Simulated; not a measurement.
# MgF2 (P4_2/mnm): Na_Mg, q = +1

One charge state (+1) of a substitutional impurity in MgF2 (P4_2/mnm), run in a cell of 72 host atoms with 1 Mg taken out and 1 Na put in.

Program: an electronic-structure code. Level of theory: plane-wave PAW DFT, PBEsol; relaxation and single points of a defect supercell at fixed charge in a uniform background. Results are calculated unless marked as measured.

### 1. The starting structure

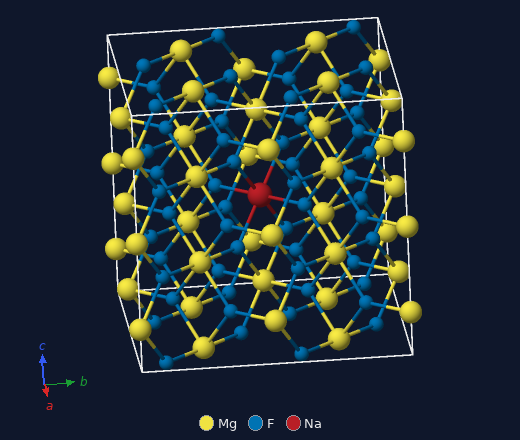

The starting structure, seen slightly off an axis (magnesium yellow, fluorine blue, sodium red). Some periodic images of atoms are drawn too.

The cell holds 72 atoms: 23 Mg, 48 F and 1 Na. Its edges and angles: a = 9.279 Å, b = 9.279 Å, c = 9.191 Å, α = 90.0°, β = 90.0°, γ = 90.0°. It derives from MgF2 (space group P4_2/mnm). Nearest the centre at fractional (0.500, 0.500, 0.667): Na68 at 0.00 Å, F15 at 1.99 Å, F71 at 1.99 Å, F28 at 2.00 Å, F54 at 2.00 Å, F34 at 2.00 Å, F48 at 2.00 Å, Mg62 at 3.06 Å. The cell carries charge +1.

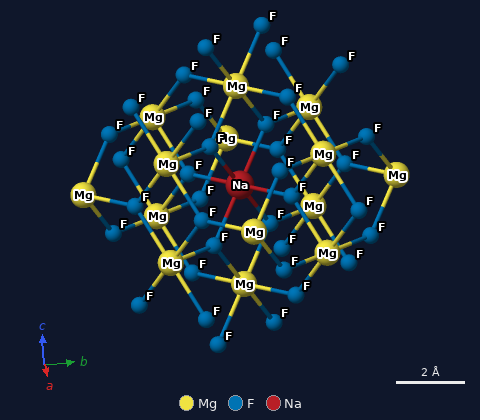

The atoms within 5 Å of the centre.

Coordinates:

```xyz
72
Lattice="9.2787 0.0000 0.0000 0.0000 9.2787 0.0000 0.0000 0.0000 9.1909" Properties=species:S:1:pos:R:3 pbc="T T T"
Mg    2.3197    2.3197    1.5318
Mg    0.0000    0.0000    0.0000
F     3.2315    3.2315    0.0000
F     3.7276    0.9118    1.5318
F     1.4079    1.4079    0.0000
F     0.9118    3.7276    1.5318
Mg    2.3197    2.3197    4.5955
Mg    0.0000    0.0000    3.0636
F     3.2315    3.2315    3.0636
F     3.7276    0.9118    4.5955
F     1.4079    1.4079    3.0636
F     0.9118    3.7276    4.5955
Mg    2.3197    2.3197    7.6591
Mg    0.0000    0.0000    6.1273
F     3.2315    3.2315    6.1273
F     3.7276    0.9118    7.6591
F     1.4079    1.4079    6.1273
F     0.9118    3.7276    7.6591
Mg    2.3197    6.9591    1.5318
Mg    0.0000    4.6394    0.0000
F     3.2315    7.8709    0.0000
F     3.7276    5.5512    1.5318
F     1.4079    6.0472    0.0000
F     0.9118    8.3669    1.5318
Mg    2.3197    6.9591    4.5955
Mg    0.0000    4.6394    3.0636
F     3.2315    7.8709    3.0636
F     3.7276    5.5512    4.5955
F     1.4079    6.0472    3.0636
F     0.9118    8.3669    4.5955
Mg    2.3197    6.9591    7.6591
Mg    0.0000    4.6394    6.1273
F     3.2315    7.8709    6.1273
F     3.7276    5.5512    7.6591
F     1.4079    6.0472    6.1273
F     0.9118    8.3669    7.6591
Mg    6.9591    2.3197    1.5318
Mg    4.6394    0.0000    0.0000
F     7.8709    3.2315    0.0000
F     8.3669    0.9118    1.5318
F     6.0472    1.4079    0.0000
F     5.5512    3.7276    1.5318
Mg    6.9591    2.3197    4.5955
Mg    4.6394    0.0000    3.0636
F     7.8709    3.2315    3.0636
F     8.3669    0.9118    4.5955
F     6.0472    1.4079    3.0636
F     5.5512    3.7276    4.5955
Mg    6.9591    2.3197    7.6591
Mg    4.6394    0.0000    6.1273
F     7.8709    3.2315    6.1273
F     8.3669    0.9118    7.6591
F     6.0472    1.4079    6.1273
F     5.5512    3.7276    7.6591
Mg    6.9591    6.9591    1.5318
Mg    4.6394    4.6394    0.0000
F     7.8709    7.8709    0.0000
F     8.3669    5.5512    1.5318
F     6.0472    6.0472    0.0000
F     5.5512    8.3669    1.5318
Mg    6.9591    6.9591    4.5955
Mg    4.6394    4.6394    3.0636
F     7.8709    7.8709    3.0636
F     8.3669    5.5512    4.5955
F     6.0472    6.0472    3.0636
F     5.5512    8.3669    4.5955
Mg    6.9591    6.9591    7.6591
Na    4.6394    4.6394    6.1273
F     7.8709    7.8709    6.1273
F     8.3669    5.5512    7.6591
F     6.0472    6.0472    6.1273
F     5.5512    8.3669    7.6591
```

The host's dielectric constants go in as inputs: (2.03, 2.03, 2.06) for the electrons alone, (5.73, 5.73, 4.84) with the ions, from a response run on this crystal (DFPT, PBEsol) at that run's own cell.

The cell's shortest repeat is 9.2 Å.

The total moment is held at 2 μB.

### 2. Geometry, PBEsol

Each atom starts 0.05 Å or so off its site in a random direction: a symmetric start keeps its symmetry, and would miss off-centre moves and Jahn–Teller distortions. Forces are taken at one point at (¼, ¼, ¼). The cell holds 1 electron fewer than the neutral one, with a uniform background that keeps it neutral on the whole. The moment is locked at 2 μB to get this spin state; other moments, where tried, are runs of their own.

A first try with fixed occupations did not converge (146 cycles in all, 4.7 min). This run has a Fermi–Dirac width of 0.01 eV.

qp1_M2.relax_smeared/input.yaml reads:

```yaml
crystal:
  lattice:
    - [4.63936861, 0.0, 0.0]
    - [0.0, 4.63936861, 0.0]
    - [0.0, 0.0, 3.06364118]
  atoms:
    - { symbol: Mg, position: [0.5, 0.5, 0.5] }
    - { symbol: Mg, position: [0.0, 0.0, 0.0] }
    - { symbol: F, position: [0.69653738, 0.69653738, 0.0] }
    - { symbol: F, position: [0.80346262, 0.19653738, 0.5] }
    - { symbol: F, position: [0.30346262, 0.30346262, 0.0] }
    - { symbol: F, position: [0.19653738, 0.80346262, 0.5] }
  supercell: [2, 2, 3]
  defects: [{ substitution: { at: 67, symbol: Na } }]
total_charge: 1
basis:
  ecutwfc: 420
  xc_grid: 2
hamiltonian:
  xc: pbesol
  pseudopotentials: { kind: paw, paw: { folder: soft_1 }, xc_functional: pbe }
kpoints:
  mp_grid: { grid: [1, 1, 1], shift: [0.25, 0.25, 0.25] }
magnetization:
  spin_polarized: true
  initial_magnetization: 2
  spin_locking: { lock_magnetization: hard }
scf:
  occupations: { method: fermi_dirac, width: 0.01 }
  max_iter: 100
output:
  forces: true
  charged_corrections: { epsilon: [2.03, 2.03, 2.06], static_epsilon: [5.73, 5.73, 4.84] }
relax:
  f_tol: 0.02
  max_steps: 80
  random_displacement: { amplitude: 0.05, seed: 2033 }
checkpoint:
  write: "../qp1_M2.relax_smeared.run"
  compress: false
  write_wavefunctions: true
  write_every: 100000
```

The run is started by

```sh
> dft run input.yaml --threads 4 --pin off --max-ram 15073MiB --backend cpu --events-out ev --progress --plain --runs-dir out
```

Numbers of over 12 decimals in the logs are rounded to 6 here.

Log:

```text
[... repeated set-up lines and file paths are left out, and long positions are rounded to six places ...]
Engine: dft, aarch64-unknown-linux-gnu
Pseudopotentials: kind: paw
Pseudopotential: Mg, paw, valence charge 10, recommended cutoff 420 eV (normal), soft_1/Mg.paw
Pseudopotential: F, paw, valence charge 7, recommended cutoff 420 eV (normal), soft_1/F.paw
Pseudopotential: Na, paw, valence charge 9, recommended cutoff 420 eV (normal), soft_1/Na.paw
Functional definition: PBEsol
  exchange = pbesol_x
  correlation = pbesol_c
Crystal: 72 atoms, lattice volume = 791.292 Å³
Basis set: ecut = 420 eV, 15483 PW (Γ), exchange–correlation on 128×128×128 points (8 copies of the dense FFT grid, shifted against one another)
Bands: 360, of which v1, the nominal top of the filled ones, is band 287 counted from 1 (286 counted from 0)
Symmetry: 1 space group operations
k-points: 1
Non-local potential: Mg, projectors of the file, l = 0: 3, l = 1: 2, l = 2: 1
Non-local potential: F, projectors of the file, l = 0: 2, l = 1: 2, l = 2: 1
Non-local potential: Na, projectors of the file, l = 0: 3, l = 1: 2, l = 2: 1
PAW form: soft (Blöchl's): semilocal exchange-correlation on the pseudo side does not see the compensation charge
PAW frozen core: Mg, regenerated for the run's functional, and the local potential with it (the file was generated under x = pbe(κ = 0.804, μ = 0.219515), c = pbe(β = 0.066725))
PAW frozen core: F, regenerated for the run's functional, and the local potential with it (the file was generated under x = pbe(κ = 0.804, μ = 0.219515), c = pbe(β = 0.066725))
PAW frozen core: Na, regenerated for the run's functional, and the local potential with it (the file was generated under x = pbe(κ = 0.804, μ = 0.219515), c = pbe(β = 0.066725))
PAW one-centre angular grid: Mg, 110 points (default); XC on 64 Gauss nodes
PAW one-centre angular grid: F, 110 points (default); XC on 64 Gauss nodes
PAW one-centre angular grid: Na, 110 points (default); XC on 64 Gauss nodes
Initial density: superposition of atomic densities (chi_scale 0.1, normalization cell, long waves kept (reshape's long-wave potential 0.05 eV rms))
Starting moments: Σ|m| = 2 μB on 72 of 72 sites
Initial wavefunctions: pseudopotential atomic-orbital guess
Functional: x = pbesol(κ = 0.804, μ = 0.123457), c = pbesol(β = 0.046)
SCF iter   1: F=—  HF=-84017.757280 eV  |F-HF|=—  |Δ(HF+E_count)|=         —  Δρ=6.35e-2 (↑5.69e-2 ↓6.35e-2)  dr2=7.99e1  dr2_m=4.19e-1  M=2.000 μB ∫|m|=2.075 μB  β_m=0.30  ethr=3.10e-3  ⟨swp⟩=6.0  Hψ=2762  notcnv=0  defer=44
preconditioner: auto → Resta (q_TF=auto, 2.586 Å⁻¹)  ε∞=3.0  [insulator: Δε(μ)=0.050 eV  Ē_g=18.177 eV  σ=0.010 eV  W_gap=0.85  n_scr=250 (ndim 8)  ℏωp=25.8 eV  f_vac=0.003  D(μ)=13.85/eV (n_scr^D=80)  ε∞_Penn≈3.0]
spin=Collinear: Resta preconditioning applied to the charge; magnetization (m = ρ↑ − ρ↓) channel mixes plain (no charge-response kernel on spin).
SCF iter   2: F=—  HF=-83999.531150 eV  |F-HF|=—  |Δ(HF+E_count)|=    1.82e1  Δρ=4.23e-2 (↑3.38e-2 ↓4.23e-2)  dr2=3.44e1  dr2_m=7.73e-1  M=2.000 μB ∫|m|=2.117 μB  β_m=0.48  ethr=3.10e-3  ⟨swp⟩=2.0  Hψ=1366  notcnv=0  defer=136
SCF iter   3: F=—  HF=-83992.182749 eV  |F-HF|=—  |Δ(HF+E_count)|=    7.35e0  Δρ=2.89e-2 (↑1.65e-2 ↓2.89e-2)  dr2=1.33e1  dr2_m=7.22e-1  M=2.000 μB ∫|m|=2.172 μB  β_m=0.51  ethr=3.10e-3  ⟨swp⟩=3.0  Hψ=1126  notcnv=0  defer=136
SCF iter   4: F=—  HF=-83989.799744 eV  |F-HF|=—  |Δ(HF+E_count)|=    2.38e0  Δρ=1.60e-2 (↑7.73e-3 ↓1.60e-2)  dr2=4.43e0  dr2_m=3.14e-1  M=2.000 μB ∫|m|=2.130 μB  β_m=0.56  ethr=2.31e-3  ⟨swp⟩=2.0  Hψ=985  notcnv=0  defer=136
SCF iter   5: F=—  HF=-83989.331614 eV  |F-HF|=—  |Δ(HF+E_count)|=   4.68e-1  Δρ=2.08e-2 (↑5.02e-3 ↓2.08e-2)  dr2=4.39e0  dr2_m=6.08e-1  M=2.000 μB ∫|m|=2.192 μB  β_m=0.46  ethr=7.72e-4  ⟨swp⟩=2.5  Hψ=980  notcnv=0  defer=136
SCF iter   6: F=—  HF=-83988.926383 eV  |F-HF|=—  |Δ(HF+E_count)|=   4.05e-1  Δρ=1.38e-2 (↑3.28e-3 ↓1.38e-2)  dr2=1.75e0  dr2_m=3.10e-1  M=2.000 μB ∫|m|=2.157 μB  β_m=0.53  ethr=7.65e-4  ⟨swp⟩=2.0  Hψ=597  notcnv=0  defer=136
SCF iter   7: F=—  HF=-83988.913413 eV  |F-HF|=—  |Δ(HF+E_count)|=   1.30e-2  Δρ=8.36e-3 (↑2.74e-3 ↓8.36e-3)  dr2=8.63e-1  dr2_m=1.06e-1  M=2.000 μB ∫|m|=2.147 μB  β_m=0.53  ethr=3.05e-4  ⟨swp⟩=2.0  Hψ=751  notcnv=0  defer=136
SCF iter   8: F=—  HF=-83988.930705 eV  |F-HF|=—  |Δ(HF+E_count)|=   1.73e-2  Δρ=9.81e-3 (↑1.96e-3 ↓9.81e-3)  dr2=9.17e-1  dr2_m=1.52e-1  M=2.000 μB ∫|m|=2.149 μB  β_m=0.44  ethr=1.50e-4  ⟨swp⟩=2.5  Hψ=718  notcnv=0  defer=136
SCF iter   9: F=—  HF=-83988.902562 eV  |F-HF|=—  |Δ(HF+E_count)|=   2.81e-2  Δρ=5.12e-3 (↑1.29e-3 ↓5.12e-3)  dr2=2.78e-1  dr2_m=4.37e-2  M=2.000 μB ∫|m|=2.142 μB  β_m=0.44  ethr=1.50e-4  ⟨swp⟩=2.0  Hψ=593  notcnv=0  defer=136
SCF iter  10: F=—  HF=-83988.916706 eV  |F-HF|=—  |Δ(HF+E_count)|=   1.41e-2  Δρ=5.48e-3 (↑9.88e-4 ↓5.48e-3)  dr2=3.28e-1  dr2_m=4.81e-2  M=2.000 μB ∫|m|=2.143 μB  β_m=0.37  ethr=4.84e-5  ⟨swp⟩=3.0  Hψ=752  notcnv=0  defer=136
SCF iter  11: F=—  HF=-83988.912421 eV  |F-HF|=—  |Δ(HF+E_count)|=   4.28e-3  Δρ=4.27e-3 (↑6.36e-4 ↓4.27e-3)  dr2=1.40e-1  dr2_m=3.31e-2  M=2.000 μB ∫|m|=2.144 μB  β_m=0.36  ethr=4.84e-5  ⟨swp⟩=3.0  Hψ=599  notcnv=0  defer=136
SCF iter  12: F=—  HF=-83988.915325 eV  |F-HF|=—  |Δ(HF+E_count)|=   2.90e-3  Δρ=3.53e-3 (↑5.38e-4 ↓3.53e-3)  dr2=1.08e-1  dr2_m=2.13e-2  M=2.000 μB ∫|m|=2.139 μB  β_m=0.28  ethr=2.44e-5  ⟨swp⟩=2.0  Hψ=593  notcnv=0  defer=136
SCF iter  13: F=—  HF=-83988.912299 eV  |F-HF|=—  |Δ(HF+E_count)|=   3.03e-3  Δρ=1.54e-3 (↑4.44e-4 ↓1.54e-3)  dr2=1.77e-2  dr2_m=4.70e-3  M=2.000 μB ∫|m|=2.140 μB  β_m=0.32  ethr=1.88e-5  ⟨swp⟩=3.0  Hψ=595  notcnv=0  defer=136
SCF iter  14: F=—  HF=-83988.913338 eV  |F-HF|=—  |Δ(HF+E_count)|=   1.04e-3  Δρ=8.14e-4 (↑2.53e-4 ↓8.14e-4)  dr2=6.22e-3  dr2_m=1.31e-3  M=2.000 μB ∫|m|=2.139 μB  β_m=0.29  ethr=3.08e-6  ⟨swp⟩=2.0  Hψ=621  notcnv=0  defer=136
SCF iter  15: F=—  HF=-83988.915685 eV  |F-HF|=—  |Δ(HF+E_count)|=   2.35e-3  Δρ=1.21e-3 (↑2.27e-4 ↓1.21e-3)  dr2=1.29e-2  dr2_m=2.51e-3  M=2.000 μB ∫|m|=2.139 μB  β_m=0.22  ethr=1.08e-6  ⟨swp⟩=2.0  Hψ=724  notcnv=0  defer=136
SCF iter  16: F=—  HF=-83988.915436 eV  |F-HF|=—  |Δ(HF+E_count)|=   2.50e-4  Δρ=1.86e-4 (↑1.37e-4 ↓1.86e-4)  dr2=4.30e-4  dr2_m=6.75e-5  M=2.000 μB ∫|m|=2.139 μB  β_m=0.26  ethr=1.08e-6  ⟨swp⟩=1.0  Hψ=584  notcnv=0  defer=136
SCF iter  17: F=—  HF=-83988.915545 eV  |F-HF|=—  |Δ(HF+E_count)|=   1.10e-4  Δρ=2.70e-4 (↑7.94e-5 ↓2.70e-4)  dr2=5.42e-4  dr2_m=1.28e-4  M=2.000 μB ∫|m|=2.139 μB  β_m=0.26  ethr=7.49e-8  ⟨swp⟩=2.0  Hψ=622  notcnv=0  defer=136
[...]
SCF iter  14: F=—  HF=-83990.329593 eV  |F-HF|=—  |Δ(HF+E_count)|=   8.98e-9  Δρ=7.57e-6 (↑1.80e-6 ↓7.57e-6)  dr2=4.68e-7  dr2_m=9.58e-8  M=2.000 μB ∫|m|=2.136 μB  β_m=0.11  ethr=2.01e-10  ⟨swp⟩=1.0  Hψ=584  notcnv=0  defer=136
iter 15 did not close the SCF: its close was put off for a magnetic moment that had not settled (scf_convergence_deferred on its scf_iter line)
SCF iter  15: F=-83990.329593 eV  HF=-83990.329593 eV  |F-HF|=1.32e-9  |Δ(HF+E_count)|=   5.01e-9  Δρ=1.84e-6 (↑1.34e-6 ↓1.84e-6)  dr2=3.61e-8  dr2_m=4.05e-9  M=2.000 μB ∫|m|=2.136 μB  β_m=0.20  ethr=1.74e-11  ⟨swp⟩=2.0  Hψ=1877  notcnv=0
iter 16 did not close the SCF: its close was put off for a magnetic moment that had not settled (scf_convergence_deferred on its scf_iter line)
SCF iter  16: F=-83990.329593 eV  HF=-83990.329593 eV  |F-HF|=7.04e-9  |Δ(HF+E_count)|=   3.16e-9  Δρ=1.16e-6 (↑9.88e-7 ↓1.16e-6)  dr2=1.69e-8  dr2_m=1.38e-9  M=2.000 μB ∫|m|=2.136 μB  β_m=0.38  ethr=6.29e-12  ⟨swp⟩=1.0  Hψ=1312  notcnv=0
iter 17 did not close the SCF: its close was put off for a magnetic moment that had not settled (scf_convergence_deferred on its scf_iter line)
SCF iter  17: F=-83990.329593 eV  HF=-83990.329593 eV  |F-HF|=3.52e-8  |Δ(HF+E_count)|=   9.07e-9  Δρ=2.30e-6 (↑4.18e-7 ↓2.30e-6)  dr2=4.69e-8  dr2_m=8.92e-9  M=2.000 μB ∫|m|=2.136 μB  β_m=0.32  ethr=2.95e-12  ⟨swp⟩=1.0  Hψ=1597  notcnv=0  recentre
iter 18 did not close the SCF: its close was put off for a magnetic moment that had not settled (scf_convergence_deferred on its scf_iter line)
SCF iter  18: F=-83990.329593 eV  HF=-83990.329593 eV  |F-HF|=6.68e-8  |Δ(HF+E_count)|=   2.56e-9  Δρ=2.92e-6 (↑2.73e-7 ↓2.92e-6)  dr2=7.93e-8  dr2_m=1.43e-8  M=2.000 μB ∫|m|=2.136 μB  β_m=0.22  ethr=2.95e-12  ⟨swp⟩=1.0  Hψ=1614  notcnv=0
iter 19 did not close the SCF: its close was put off for a magnetic moment that had not settled (scf_convergence_deferred on its scf_iter line)
SCF iter  19: F=-83990.329593 eV  HF=-83990.329593 eV  |F-HF|=1.12e-8  |Δ(HF+E_count)|=   1.05e-9  Δρ=1.24e-6 (↑1.64e-7 ↓1.24e-6)  dr2=1.39e-8  dr2_m=2.60e-9  M=2.000 μB ∫|m|=2.136 μB  β_m=0.16  ethr=2.95e-12  ⟨swp⟩=1.0  Hψ=1588  notcnv=0
SCF iter  20: F=-83990.329593 eV  HF=-83990.329593 eV  |F-HF|=9.46e-10  |Δ(HF+E_count)|=  2.18e-10  Δρ=4.19e-7 (↑1.46e-7 ↓4.19e-7)  dr2=1.91e-9  dr2_m=2.67e-10  M=2.000 μB ∫|m|=2.136 μB  ethr=2.42e-12  ⟨swp⟩=1.0  Hψ=1312  notcnv=0
SCF 5 converged in 20 iterations: F = -83990.329593 eV  dr2 = 1.91e-9
relax step   5: F+E_penalty+E_count = -83990.32959332 eV  Δ(F+E_penalty+E_count) = -5.992e-4 eV  max|allowed force component| = 3.331e-3 eV/Å  Δτ_max = 0.0044 Å  (20 SCF iters, accepted)
NSCF: frozen V_eff on 1 k-points
the band table was solved once a step of the walk had ended and its energy, with any forces and stress, was formed, with the checks that follow a solve (2687 applications of the Hamiltonian). They found nothing against the state; [...]
SCF converged after 20 iterations
Stability checked in part: among states of this total moment the steps that led to this state did not find it unstable. No probe was made; neither looks for a lower state of another moment (fixed_total_moment; see scf.lower_state_search)
Magnetization: 2.0000 μB (288.0000 up, 286.0000 down)
Absolute magnetization: 2.1370 μB (∫|ρ↑−ρ↓|, with the PAW one-centre terms)
Spin contamination: 0.0010 ħ² per cell (⟨S²⟩ above its minimum at these occupations)
Per-site moments (μB) at R_I (Å): [(-0.000271504, 0.820286), (-0.000192218, 0.817158), (0.044682, 0.825267), [... 69 left out ...]
Free energy (F): -83990.329593 eV
Harris-Foulkes:  -83990.329593 eV  (|F-HF|=9.46e-10)
Internal energy: -83990.311163 eV  (E = F + TS)
E sigma→0 (E₀):  -83990.320378 eV
Entropy (-TS):   -0.018430 eV (-0.256 meV/atom)
Fermi energy:    1.869132 (↑ 5.785122, ↓ 1.863479) eV
--- Per-component energies (eV) ---
  E_band       = -9782.378707
  E_kinetic    = 11273.195718
  E_local      = -66192.413031  (includes V_loc(G=0)·N_el)
  E_nonlocal   = 8972.014287
  E_hartree    = 23142.763477
  E_xc         = -4306.200033
  E_vxc        = -5561.668130  (∫ρ·V_xc dr)
  E_paw        = -16462.872404  (= ΣΔE_a)
  E_vpaw       = -4559.063973  (= ΣTr[D̂ρ^β])
  E_aug_tail   = 0.029436  (compensation charges beyond the density's cutoff)
  E_ewald      = -40420.274389
  E_core_change = 3.445775  (= ΣΔE_core)
  E_smearing   = -0.018430  (= −TS)
  E_closure    = -0.000000  (closes the sum)
  E_deformation_potential = 12.814892  (in the stress; not in F)
  Σ components = -83990.329593   (vs F -83990.329593, Δ=0.00e0)
--- Forces (eV/Å), atoms counted from 1 ---
  atom   1  Mg    -0.00049365    -0.00041803    -0.00333107
  atom   2  Mg     0.00140662     0.00139116     0.00124159
  [... 12 atoms left out ...]
  atom  15  F     -0.00026781     0.00065301     0.00136043
  [... 12 atoms left out ...]
  atom  28  F     -0.00066700     0.00001385    -0.00071850
  [... 5 atoms left out ...]
  atom  34  F      0.00052840     0.00105391     0.00076529
  atom  35  F      0.00000747     0.00035109    -0.00058704
  [... 12 atoms left out ...]
  atom  48  F     -0.00001803    -0.00102970    -0.00035143
  [... 5 atoms left out ...]
  atom  54  F      0.00115006     0.00040062     0.00074775
  [... 1 atom left out ...]
  atom  56  Mg    -0.00035303    -0.00139266     0.00064997
  [... 5 atoms left out ...]
  atom  62  Mg     0.00007130     0.00020472    -0.00028635
  [... 5 atoms left out ...]
  atom  68  Na     0.00067067    -0.00043475    -0.00017148
  [... 2 atoms left out ...]
  atom  71  F     -0.00064977    -0.00097017    -0.00112457
  [... 1 atom left out ...]
  max |Σ_I F_I| component: 8.72e-6 eV/Å
--- Charged-cell corrections in eV (Makov–Payne, q = +1.000 e, ε = [5.730, 5.730, 4.840]) ---
  F (periodic)     = -83990.329593  (uncorrected; the corrections below are reported, never added to it)
  E_corr1          = +0.406973  (monopole, q²α_M/2ε̄L, of the cell on which ε is isotropic)
  F Makov-Payne    = -83989.922621  (F + E_corr1; no measured alignment; for a localised charge, not one spread in a band: unchecked)
  no potential alignment in this run, which stands beside a crystal: run the host's input off dft write-host-input, and read the two finished runs by dft place-levels (neither reads a slab, a wire or a sheet, whose cell leaves a vacuum)
--- Band table (eV) ---
  k-point 0 ↑: bands = ["-68.3327", "-68.3323", "-68.3124", "-68.3119", [... 352 left out ...] "17.7831", "17.8306", "17.9112", "17.9363"]
  k-point 0 ↓: bands = ["-68.3329", "-68.3326", "-68.3127", "-68.3122", [... 352 left out ...] "17.7976", "17.8384", "17.9209", "17.9471"]
--- Relaxed structure (5 steps of the walk, 5 accepted, 0 SCFs on fresh bases) ---
  F+E_penalty+E_count = -83990.32959332 eV   max|allowed force component| = 3.331e-3 eV/Å
  atoms:
    - { symbol: Mg, position: [0.249752, 0.248985, 0.166435] }
    - { symbol: Mg, position: [0.000177, -0.000576, 0.000509] }
    [... 12 atoms left out ...]
    - { symbol: F, position: [0.338487, 0.337598, 0.666566] }
    [... 12 atoms left out ...]
    - { symbol: F, position: [0.394579, 0.604352, 0.480281] }
    [... 5 atoms left out ...]
    - { symbol: F, position: [0.395185, 0.604944, 0.852799] }
    - { symbol: F, position: [0.152257, 0.651061, 0.666620] }
    [... 12 atoms left out ...]
    - { symbol: F, position: [0.605141, 0.393935, 0.480326] }
    [... 5 atoms left out ...]
    - { symbol: F, position: [0.605735, 0.394515, 0.852764] }
    [... 1 atom left out ...]
    - { symbol: Mg, position: [0.500125, 0.499388, 0.002221] }
    [... 5 atoms left out ...]
    - { symbol: Mg, position: [0.500240, 0.499489, 0.330862] }
    [... 5 atoms left out ...]
    - { symbol: Na, position: [0.500126, 0.499485, 0.666545] }
    [... 2 atoms left out ...]
    - { symbol: F, position: [0.661939, 0.661210, 0.666530] }
    [... 1 atom left out ...]
```

Wall time 5 min (4 threads of Arm Neoverse V1, shared host); peak memory 3.2 GiB; 20 min of CPU time.

(Part 1 of 2 ends here.)

[Logs are printed without paths, hosts, clocks, repeated set-up lines and the standing remarks that a program may print on its own settings, such as how far it seeks lower states.]

[Hosts, paths, dates, database ids (printed as entryN), source tags and the programs' standing remarks are cut or masked in the printed files.]

[A defect's name tells the site on which it was built; relaxed atoms can leave that site.]

[For some hosts the program warned that the k-mesh of the response run may be too coarse for force constants and the static dielectric constant; such warnings are not shown here.]
